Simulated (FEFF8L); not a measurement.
# Ti: extended fine structure at the K edge

Titanium (Ti), cubic, space group Im3̄m (No. 229), a = 3.282 Å. The EXAFS of the Ti atoms was computed with FEFF from the structure: scattering paths within 5.9 Å, amplitude factor 1. Left: the oscillations, weighted by k². Right: the size of their Fourier transform over k from 3 to 14.5 1/Å. Ticks at the foot mark the neighbours' distances.

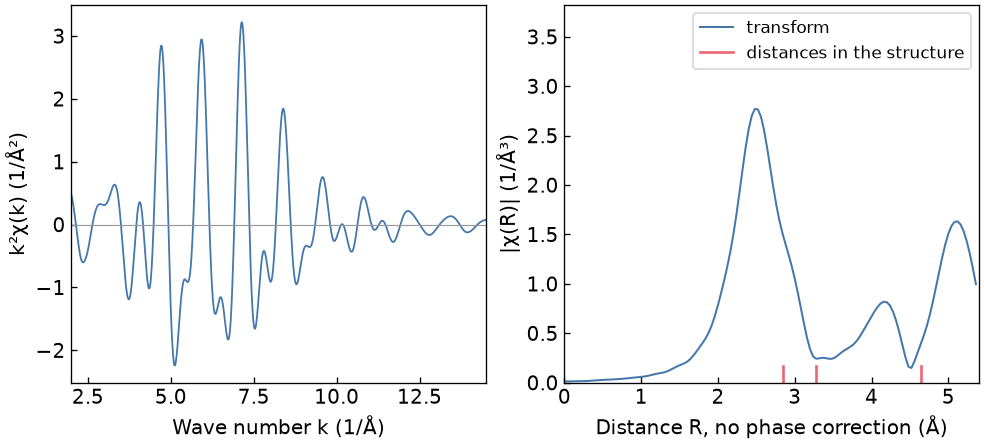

The nearest neighbours are eight Ti at 2.84 Å, six Ti at 3.28 Å and 12 Ti at 4.64 Å. The transform's peaks needn't stand at these distances: no phase correction is made, shells interfere, scattering over several neighbours adds peaks of its own, and a heavy neighbour alone can give two peaks. Thermal motion is put in for 300 K by a Debye model, whose Debye temperature of 380 K is assumed. One Debye temperature serves for all pairs, so stiff bonds are damped too much and soft ones too little.

The run (FEFF8L, EXAFS paths, Ti, core hole full) took 14 s on 1 thread of Intel Xeon Platinum 8375C at 2.90GHz (Ice Lake), shared host.
